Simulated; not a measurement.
**Li9S3N (Pm-3m):H_i (+1), local modes and isotope shifts**

Aim: the vibrational modes that H_i brings to Li9S3N (Pm-3m) at charge +1. Model: a cell of 104 host atoms with 1 H put in, relaxed beforehand.

Program: an electronic-structure code. Level of theory: plane-wave PAW DFT, PBEsol; finite-displacement force constants among the atoms nearest to a defect, the others at rest. Results are calculated unless marked as measured.

### 1. The structure

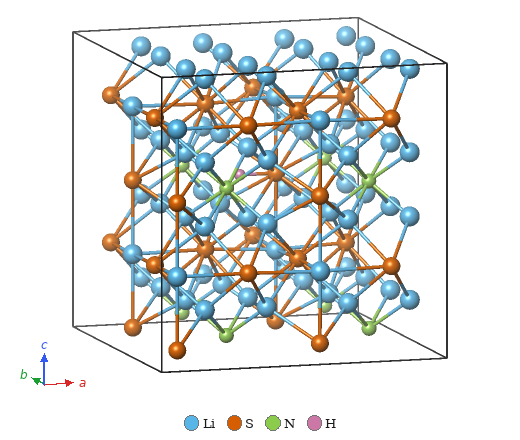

The cell as given, slightly off an axis (lithium blue, sulfur orange, nitrogen green, hydrogen pink). Bonds to atoms that aren't drawn are left out.

The cell holds 105 atoms: 72 Li, 24 S, 8 N and 1 H. Cell: a = 10.909 Å, b = 10.909 Å, c = 10.909 Å, α = 90.0°, β = 90.0°, γ = 90.0°. It derives from Li9S3N (space group Pm-3m). Nearest the centre at fractional (0.673, 0.673, 0.441): H105 at 1.17 Å, Li87 at 1.30 Å, S101 at 1.37 Å, Li93 at 2.23 Å, Li85 at 2.49 Å, Li79 at 2.63 Å, Li86 at 2.71 Å, N104 at 2.74 Å. The cell carries charge +1.

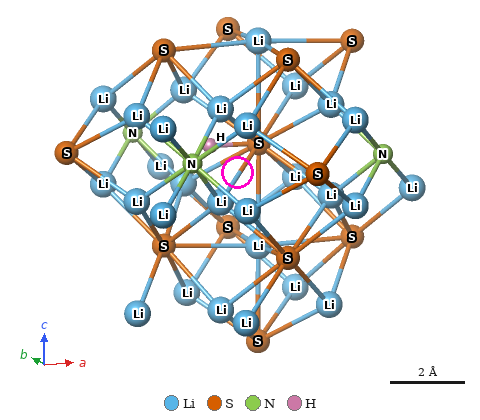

The atoms within 5 Å of the centre. A ring marks the centre wherever it is empty.

The cell's shortest repeat is 10.9 Å.

### 2. Vibrational modes, charge +1

Forces under small displacements give the force constants. A mode that lives on the defect needs only the atoms around it, at up to six displacements each.

The 6 atoms nearest to the defect's light atom are displaced in turn, the others stay at rest.

The input, phon.qp1/input.yaml:

```yaml
crystal:
  lattice:
    - [10.90945604, 0.0, 0.0]
    - [0.0, 10.90945604, 0.0]
    - [0.0, 0.0, 10.90945604]
  atoms:
    - { symbol: Li, position: [0.3915247866, 0.10757919881, 0.39038375162] }
    - { symbol: Li, position: [0.11010567386, 0.1072606504, 0.10774602979] }
    - { symbol: Li, position: [0.39148369917, 0.39057544872, 0.39039226575] }
    - { symbol: Li, position: [0.11010507544, 0.39090233871, 0.10776930705] }
    - { symbol: Li, position: [0.39145252746, 0.10712195604, 0.10777185104] }
    - { symbol: Li, position: [0.39144690724, 0.39104311949, 0.10778804915] }
    - { symbol: Li, position: [0.25045286628, 0.24905542014, 0.24897795253] }
    - { symbol: Li, position: [0.10967226094, 0.39077142152, 0.39060688061] }
    - { symbol: Li, position: [0.10966842686, 0.10741457314, 0.39061652816] }
    - { symbol: S, position: [0.25086495155, 0.24909726211, -0.00061982298] }
    - { symbol: S, position: [0.00151519158, 0.24908933453, 0.24916510132] }
    - { symbol: S, position: [0.2507484605, -0.00264309279, 0.24984608263] }
    - { symbol: "N", position: [0.00110355839, -0.00120108581, -0.00060154096] }
    - { symbol: Li, position: [0.39144887336, 0.10710712938, 0.89102324915] }
    - { symbol: Li, position: [0.1096738558, 0.10745355412, 0.60816577722] }
    - { symbol: Li, position: [0.39144450822, 0.39103882484, 0.89106011325] }
    - { symbol: Li, position: [0.10966809251, 0.39074079747, 0.60815961173] }
    - { symbol: Li, position: [0.39149533198, 0.10760428978, 0.60841189014] }
    - { symbol: Li, position: [0.39149131116, 0.39055676035, 0.60840558868] }
    - { symbol: Li, position: [0.25044911973, 0.24907765127, 0.74983916347] }
    - { symbol: Li, position: [0.1100889919, 0.39089289706, 0.89105944945] }
    - { symbol: Li, position: [0.110098892, 0.10725391354, 0.89103513943] }
    - { symbol: S, position: [0.25068068724, 0.24910872338, 0.49939544676] }
    - { symbol: S, position: [0.00147202857, 0.24910943637, 0.74964077722] }
    - { symbol: S, position: [0.25074249469, -0.00264236319, 0.74896342756] }
    - { symbol: "N", position: [-0.00029544853, -0.00034912411, 0.49940367982] }
    - { symbol: Li, position: [0.39032137063, 0.60821901956, 0.39162362575] }
    - { symbol: Li, position: [0.10925970273, 0.60758707488, 0.10785065108] }
    - { symbol: Li, position: [0.39030892318, 0.88995540676, 0.39162863418] }
    - { symbol: Li, position: [0.10926265168, 0.89058073789, 0.1078432777] }
    - { symbol: Li, position: [0.39225013894, 0.60780986265, 0.10794547342] }
    - { symbol: Li, position: [0.39226499925, 0.8903625477, 0.10794817873] }
    - { symbol: Li, position: [0.24980648298, 0.74907274156, 0.24871787249] }
    - { symbol: Li, position: [0.10980144888, 0.89012776584, 0.39147019665] }
    - { symbol: Li, position: [0.10981751092, 0.60807639037, 0.39145918831] }
    - { symbol: S, position: [0.25077498691, 0.74906777956, -0.00061635011] }
    - { symbol: S, position: [-0.00283682455, 0.74909161829, 0.25168433097] }
    - { symbol: S, position: [0.25076077187, 0.50078330367, 0.2498531264] }
    - { symbol: "N", position: [0.00110820168, 0.49936011639, -0.0005845124] }
    - { symbol: Li, position: [0.39224956797, 0.60781001663, 0.89086702756] }
    - { symbol: Li, position: [0.10979830602, 0.6080567135, 0.60733564312] }
    - { symbol: Li, position: [0.39226673501, 0.89034844629, 0.89085891974] }
    - { symbol: Li, position: [0.10977843096, 0.89015453939, 0.60735100837] }
    - { symbol: Li, position: [0.39030149527, 0.60818660588, 0.60721528908] }
    - { symbol: Li, position: [0.39033059303, 0.88997421006, 0.60723814292] }
    - { symbol: Li, position: [0.24975181736, 0.74908462583, 0.750056902] }
    - { symbol: Li, position: [0.10925523141, 0.89056077435, 0.89095649785] }
    - { symbol: Li, position: [0.10925626268, 0.60759467901, 0.89096240383] }
    - { symbol: S, position: [0.25046991674, 0.74908201293, 0.4994567629] }
    - { symbol: S, position: [-0.00286486463, 0.74908699599, 0.74703479207] }
    - { symbol: S, position: [0.25074613871, 0.50075867519, 0.74897057625] }
    - { symbol: "N", position: [-0.00029583833, 0.49855879569, 0.49938441223] }
    - { symbol: Li, position: [0.89240131678, 0.11193356047, 0.39106712165] }
    - { symbol: Li, position: [0.60817498563, 0.10814928716, 0.10742729243] }
    - { symbol: Li, position: [0.89240668103, 0.38625700545, 0.39105019405] }
    - { symbol: Li, position: [0.60816713012, 0.39001885073, 0.10742483636] }
    - { symbol: Li, position: [0.89359159814, 0.10810264727, 0.10733268599] }
    - { symbol: Li, position: [0.89359436225, 0.39005963597, 0.10734467438] }
    - { symbol: Li, position: [0.7519299501, 0.24911633652, 0.24376638693] }
    - { symbol: Li, position: [0.60949079818, 0.3841645796, 0.39121191409] }
    - { symbol: Li, position: [0.60952936114, 0.11406870049, 0.3912289483] }
    - { symbol: S, position: [0.75083567676, 0.24910075955, -0.0006328279] }
    - { symbol: S, position: [0.49994495704, 0.24911851041, 0.24911791662] }
    - { symbol: S, position: [0.75088878437, 0.00114173534, 0.24890338333] }
    - { symbol: "N", position: [0.50059862107, -0.00138959695, -0.00059775587] }
    - { symbol: Li, position: [0.89358706911, 0.10809495818, 0.89147773944] }
    - { symbol: Li, position: [0.60951173807, 0.11407212064, 0.60763657203] }
    - { symbol: Li, position: [0.89358501045, 0.39006609616, 0.89149329885] }
    - { symbol: Li, position: [0.60949375407, 0.38414733151, 0.60759865038] }
    - { symbol: Li, position: [0.89240351326, 0.11192381714, 0.60771931929] }
    - { symbol: Li, position: [0.89240633101, 0.38624518196, 0.60769459823] }
    - { symbol: Li, position: [0.75194233028, 0.2490462502, 0.75497262833] }
    - { symbol: Li, position: [0.60817190176, 0.39001837934, 0.89139163811] }
    - { symbol: Li, position: [0.60817779211, 0.10815802557, 0.89137673429] }
    - { symbol: S, position: [0.75113855502, 0.24911985786, 0.49941021204] }
    - { symbol: S, position: [0.49993048021, 0.2491378618, 0.74970377331] }
    - { symbol: S, position: [0.75091340669, 0.00114452483, 0.7499084939] }
    - { symbol: "N", position: [0.50160265621, 8.716669e-05, 0.49941793489] }
    - { symbol: Li, position: [0.89495023931, 0.59862954073, 0.38463595681] }
    - { symbol: Li, position: [0.60923012828, 0.60666994701, 0.10698810904] }
    - { symbol: Li, position: [0.89493497993, 0.89954552279, 0.38465881214] }
    - { symbol: Li, position: [0.60924023134, 0.89149769904, 0.10696475206] }
    - { symbol: Li, position: [0.89267924896, 0.60657178209, 0.10714633179] }
    - { symbol: Li, position: [0.89267692313, 0.89158259031, 0.10712047246] }
    - { symbol: Li, position: [0.7513939024, 0.74908111856, 0.24037089231] }
    - { symbol: Li, position: [0.60465954781, 0.90412094451, 0.38144279412] }
    - { symbol: Li, position: [0.60473854779, 0.59418127883, 0.38161977137] }
    - { symbol: S, position: [0.75080204739, 0.74905555164, -0.00056324797] }
    - { symbol: S, position: [0.50479906531, 0.74905370568, 0.2526165363] }
    - { symbol: S, position: [0.75084071199, 0.49701117893, 0.24890197446] }
    - { symbol: "N", position: [0.50058802747, 0.49956063058, -0.0005801648] }
    - { symbol: Li, position: [0.89269539609, 0.60660952289, 0.89168780083] }
    - { symbol: Li, position: [0.60469428233, 0.59415272141, 0.61726844309] }
    - { symbol: Li, position: [0.89268920036, 0.89157504423, 0.891665535] }
    - { symbol: Li, position: [0.60471800482, 0.90409988964, 0.61733844864] }
    - { symbol: Li, position: [0.89494038977, 0.59862728666, 0.61414114602] }
    - { symbol: Li, position: [0.8948953122, 0.89953876917, 0.6141114005] }
    - { symbol: Li, position: [0.75137089281, 0.7491207131, 0.75851860284] }
    - { symbol: Li, position: [0.60924623692, 0.89151614331, 0.89183217245] }
    - { symbol: Li, position: [0.60923131092, 0.60669274776, 0.89185620631] }
    - { symbol: S, position: [0.75277126956, 0.74911718311, 0.49948285784] }
    - { symbol: S, position: [0.50478548294, 0.74906339968, 0.7462105815] }
    - { symbol: S, position: [0.75086432372, 0.49701325386, 0.74991690056] }
    - { symbol: "N", position: [0.50156198635, 0.49807785299, 0.49940476263] }
    - { symbol: H, position: [0.6256892586, 0.7493457821, 0.49947738813] }
  host:
    repeats: [2, 2, 2]
    atoms:
      - { symbol: Li, position: [0.78303726, 0.21696274, 0.78303726] }
      - { symbol: Li, position: [0.21696274, 0.21696274, 0.21696274] }
      # ... 11 more atoms of the perfect host
total_charge: 1
basis:
  ecutwfc: 420
  xc_grid: 2
hamiltonian:
  xc: pbesol
kpoints:
  mp_grid: { grid: [1, 1, 1] }
scf:
  occupations: { method: fermi_dirac, width: 0.01 }
  max_iter: 80
output: {}
checkpoint:
  read: "../qp1.relax_smeared.run"
  write: "../phon.qp1.run"
  compress: false
  write_wavefunctions: false
  write_every: 100000
phonons:
  supercell: [1, 1, 1]
  displaced_sites: [85, 86, 92, 94, 100, 104]
```

Command:

```
$ dft run input.yaml --threads 4 --pin off --max-ram 7536MiB --backend cpu --events-out ev --progress --plain --runs-dir out
```

Numbers of over 12 decimals in the logs are rounded to 6 here.

The program printed:

```text
[... repeated set-up lines and file paths are left out, and long positions are rounded to six places ...]
Engine: dft, x86_64-unknown-linux-gnu
Pseudopotentials: kind: paw
Pseudopotential: Li, paw, valence charge 3, recommended cutoff 420 eV (normal), Li.paw
Pseudopotential: S, paw, valence charge 6, recommended cutoff 420 eV (normal), S.paw
Pseudopotential: N, paw, valence charge 5, recommended cutoff 420 eV (normal), N.paw
Pseudopotential: H, paw, valence charge 1, recommended cutoff 420 eV (normal), H.paw
Functional definition: PBEsol
  exchange = pbesol_x
  correlation = pbesol_c
Crystal: 105 atoms, lattice volume = 1298.402 Å³
Basis set: ecut = 420 eV, 25413 PW (Γ), exchange–correlation on 150×150×150 points (8 copies of the dense FFT grid, shifted against one another)
Bands: 305, of which v1, the nominal top of the filled ones, is band 200 counted from 1 (199 counted from 0)
Symmetry: 1 space group operations
k-points: 1
Non-local potential: Li, projectors of the file, l = 0: 3, l = 1: 2, l = 2: 1
Non-local potential: S, projectors of the file, l = 0: 2, l = 1: 2, l = 2: 2
Non-local potential: N, projectors of the file, l = 0: 2, l = 1: 2, l = 2: 1
Non-local potential: H, projectors of the file, l = 0: 2, l = 1: 1
PAW form: soft (Blöchl's): semilocal exchange-correlation on the pseudo side does not see the compensation charge
PAW frozen core: S, regenerated for the run's functional, and the local potential with it (the file was generated under x = pbe(κ = 0.804, μ = 0.219515), c = pbe(β = 0.066725))
PAW frozen core: N, regenerated for the run's functional, and the local potential with it (the file was generated under x = pbe(κ = 0.804, μ = 0.219515), c = pbe(β = 0.066725))
PAW one-centre angular grid: Li, 110 points (default); XC on 64 Gauss nodes
PAW one-centre angular grid: S, 110 points (default); XC on 64 Gauss nodes
PAW one-centre angular grid: N, 110 points (default); XC on 64 Gauss nodes
PAW one-centre angular grid: H, 110 points (default); XC on 64 Gauss nodes
Initial density: read from a saved state, or passed on in memory by an earlier SCF of this step, an earlier step, the calling program or the single point that the run made first
Stability of the state it starts from, as read at its close in the unpolarized treatment: not read negative (Ritz values of 1 − χ₀K, real part plus size of imaginary part, from 1.1 to 1.3, by its mixing steps under no symmetry)
Initial wavefunctions: those read from a saved state, or passed on in memory by an earlier step or the calling program
Functional: x = pbesol(κ = 0.804, μ = 0.123457), c = pbesol(β = 0.046)
iter 1 solved again at ethr=1.00e-12 eV; its pass at ethr=3.10e-3 eV (dr2=5.04e-10 eV) is discarded
[...]
Harris-Foulkes:  -39010.343396 eV  (|F-HF|=1.46e-11)
Internal energy: -39010.343396 eV  (E = F + TS)
E sigma→0 (E₀):  -39010.343396 eV
Fermi energy:    4.721427 eV
--- Per-component energies (eV) ---
  E_band       = -5943.670908
  E_kinetic    = 5261.899369
  E_local      = -12732.368737  (includes V_loc(G=0)·N_el)
  E_nonlocal   = -1334.386060
  E_hartree    = 3872.279851
  E_xc         = -3602.740635
  E_vxc        = -3770.588451  (∫ρ·V_xc dr)
  E_paw        = -16411.130338  (= ΣΔE_a)
  E_vpaw       = -1112.787754  (= ΣTr[D̂ρ^β])
  E_aug_tail   = 0.001013  (compensation charges beyond the density's cutoff)
  E_ewald      = -14065.609434
  E_core_change = 1.711574  (= ΣΔE_core)
  E_smearing   = -0.000000  (= −TS)
  E_closure    = 0.000000  (closes the sum)
  E_deformation_potential = 14.067355  (in the stress; not in F)
  Σ components = -39010.343396   (vs F -39010.343396, Δ=0.00e0)
--- Forces (eV/Å), atoms counted from 1 ---
  atom   1  Li    -0.00137590     0.00084477     0.00052496
  atom   2  Li    -0.00011259    -0.00001653     0.00048321
  [... 76 atoms left out ...]
  atom  79  Li     0.00042917     0.00087429     0.00226344
  [... 5 atoms left out ...]
  atom  85  Li    -0.00005003     0.00000393     0.00130466
  atom  86  Li     0.00063548    -0.00190241     0.00299265
  atom  87  Li    -0.00043928    -0.00099727     0.00003815
  [... 1 atom left out ...]
  atom  89  S     -0.00122003     0.00298503    -0.00520079
  atom  90  S      0.00153030    -0.00056711    -0.00263450
  [... 2 atoms left out ...]
  atom  93  Li     0.00070012    -0.00079299    -0.00002092
  [... 7 atoms left out ...]
  atom 101  S     -0.00127183    -0.00049356    -0.00291075
  [... 2 atoms left out ...]
  atom 104  N      0.00115955    -0.00085454     0.00074259
  atom 105  H      0.00057336    -0.00049331    -0.00048297
  max |Σ_I F_I| component: 1.71e-5 eV/Å
--- Band table (eV) ---
  k-point 0: bands = ["-41.5795", "-41.5785", "-41.5208", "-41.5194", [... 297 left out ...] "11.2789", "11.3228", "11.3538", "11.3859"]
--- Phonons: 36 displaced members + reference (amplitude 0.0025 Å, Σ member SCF iterations 356) ---
  symmetry images taken by strict's conditions (phonons.symmetry_images: auto; settled by no image being taken that strict refuses)
  force constants formed among 6 of 105 sites (Li 85, Li 86, Li 92, Li 94, S 100, H 104); the other 99 at rest. The modes move the named sites alone.
  the frequencies, the zero-point energy and the sums are of the block with the acoustic sum rule laid on its rows. Row sums over every site: 5.3e-5 eV/Å² at the most
  transpose residual: 2.7e-5 eV/Å²
  largest component of a force at the reference: 3.0e-3 eV/Å on a named site, 5.5e-3 eV/Å on a site at rest
  frequencies among the named sites at Γ of the cell (cm⁻¹): 146.56 153.97 176.81 230.22 253.80 272.42 361.56 374.99 399.68 408.48 425.70 427.12 442.38 466.10 482.16 551.20 588.91 2252.79
  unstable modes among the named sites: 0
  frequencies as built, with no sum rule (cm⁻¹): 146.55 153.97 176.81 230.21 253.80 272.42 361.56 374.99 399.68 408.48 425.70 427.13 442.38 466.10 482.16 551.20 588.92 2252.79
  zero-point energy: 0.521654 eV/cell   skipped modes (ω ≤ 0): 0
  not written: the harmonic force-constant file, the file of eigenvectors (these modes' are written with the force constants), the density of states and the dispersion, which are of every site
[key lines of the parts left out:]
SCF converged after 3 iterations
Free energy (F): -39010.343396 eV
```

The job ended after 2.7 min (4 threads of Intel Xeon 6975P-C (Granite Rapids), shared host; peak memory 1.7 GiB; 10 min of CPU time).

The column dr2 measures how far the density is from self-consistency, as an energy; F and HF (Harris–Foulkes) agree once it is small.

Frequencies (cm⁻¹): 147, 154, 177, 230, 254, 272, 362, 375, 400, 408, 426, 427, 442, 466, 482, 551, 589, 2253.

The highest modes, neighbours within 0.3 cm⁻¹ together, with the atoms that hold the largest share of the mass-weighted motion:

| mode (cm⁻¹) | modes | mostly on | share |
| --- | --- | --- | --- |
| 2253 | 1 | H105 | 0.97 |
| 589 | 1 | H105 | 0.68 |
| 551 | 1 | H105 | 0.66 |
| 482 | 1 | 4 Li atoms | 1.00 |
| 466 | 1 | 4 Li atoms | 0.96 |
| 442 | 1 | 4 Li atoms | 1.00 |
| 427 | 1 | 4 Li atoms | 1.00 |
| 426 | 1 | 4 Li atoms | 1.00 |
| 408 | 1 | 4 Li atoms | 1.00 |
| 400 | 1 | 4 Li atoms | 0.92 |
| 375 | 1 | 4 Li atoms | 1.00 |
| 362 | 1 | 4 Li atoms | 0.79 |

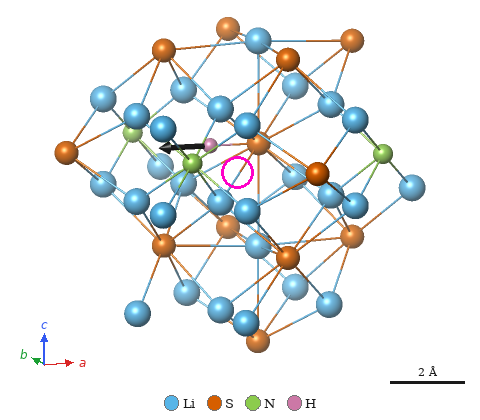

Displacements in the mode at 2253 cm⁻¹; arrows are exaggerated. A ring marks the centre wherever it is empty.

The same force constants with one atom's mass changed (harmonic; one of equivalent atoms and modes; a selection: the three modes with most weight on each atom were tried, and rows pass where the shift fits the atom's share). 0.113 u is the muon, whose zero-point motion makes the harmonic value poor.

| atom | mass (u) | new mass (u) | mode (cm⁻¹) | with the new mass (cm⁻¹) | old over new |
| --- | --- | --- | --- | --- | --- |
| H105 | 1.008 | 0.113 | 2253 | 6622 | 0.340 |
| H105 | 1.008 | 2.014 | 2253 | 1619 | 1.392 |
| H105 | 1.008 | 2.014 | 589 | 501 | 1.176 |
| H105 | 1.008 | 2.014 | 551 | 468 | 1.177 |
| H105 | 1.008 | 3.016 | 2253 | 1343 | 1.677 |
| Li95 | 6.940 | 6.015 | 442 | 454 | 0.975 |
| Li95 | 6.940 | 6.015 | 427 | 438 | 0.975 |
| Li95 | 6.940 | 6.015 | 375 | 382 | 0.981 |
| S101 | 32.060 | 33.968 | 177 | 172 | 1.028 |
| S101 | 32.060 | 33.968 | 154 | 150 | 1.028 |
| S101 | 32.060 | 33.968 | 147 | 142 | 1.029 |

### 3. Summary of results

| Property | Result |
| --- | --- |
| atoms displaced | 6 |
| highest modes | 2253, 589, 551, 482 cm⁻¹ |
| highest mode lies on | H105, share 0.97 |

**Reading.** The highest mode among the displaced atoms lies at 2253 cm⁻¹, with a share of 0.97 on H105. More than 3 % above the host's highest zone-centre mode (586 cm⁻¹, from a linear-response run of the host's unit cell, which may be at another functional or a lower cutoff, so it is good to some per cent) lie 2253 cm⁻¹ (H105). A mode above the host's spectrum can't spread into the crystal, and holding atoms can only lower the highest mode, so that one is local unless the host has higher modes off the zone centre. In the relaxed cell the nearest neighbours of H105 are S101 at 1.39 Å, Li95 at 2.13 Å and Li86 at 2.14 Å. Deuterium moves the 2253 cm⁻¹ mode to 1619 cm⁻¹, a ratio of 1.392 against √2 = 1.414 for a hydrogen on a fixed wall. These values are harmonic: anharmonicity lowers a free stretch of hydrogen by some per cent, and for hydrogen in a short hydrogen bond or a bridge it is much larger. Limits: harmonic modes at zero temperature, the far atoms held, one cell of 105 atoms sampled at the zone centre, and PBEsol's own bond lengths, which move frequencies by a few per cent.

[Logs are printed without paths, hosts, clocks, repeated set-up lines and the standing remarks that a program may print on its own settings, such as how far it seeks lower states.]

[Hosts, paths, dates, database ids (printed as entryN), source tags and the programs' standing remarks are cut or masked in the printed files.]

[For some hosts the program warned that the k-mesh of the response run may be too coarse for force constants and the static dielectric constant; such warnings are not shown here.]
